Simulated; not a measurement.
# How the atoms sit in Cr₂CoO₄

Cochromite (Cr₂CoO₄) (space group Fd3̄m, No. 227), a = 8.287 Å. The picture shows the structure after relaxing cell and atoms with PBEsol.

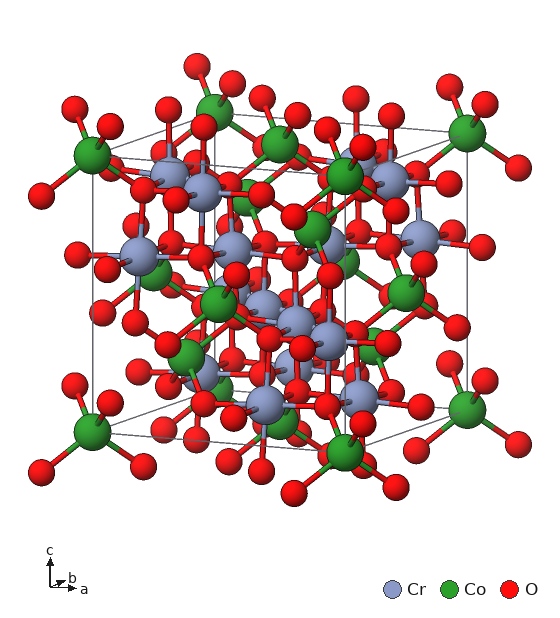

Thin lines mark the conventional cell. Atoms beyond the cell are drawn where they complete the neighbours of those inside.

## Exercises

1. How many O atoms surround each Cr, and how are they arranged?
2. By how many O atoms is Co surrounded, and in which shape?
3. And seen from O: to which atoms is it bound?

## Answers

1. Six O, at the corners of an octahedron, 1.98 Å away.
2. Four O, at the corners of a regular tetrahedron, 1.95 Å away.
3. To one Co and three Cr.

Run time: 46 s on 4 threads of Intel Xeon 6975P-C (Granite Rapids), shared host (cell relaxation, PBEsol, spin-polarised, Cr2CoO4, 14 atoms, k-mesh 4×4×4, cutoff 1306.1 eV).
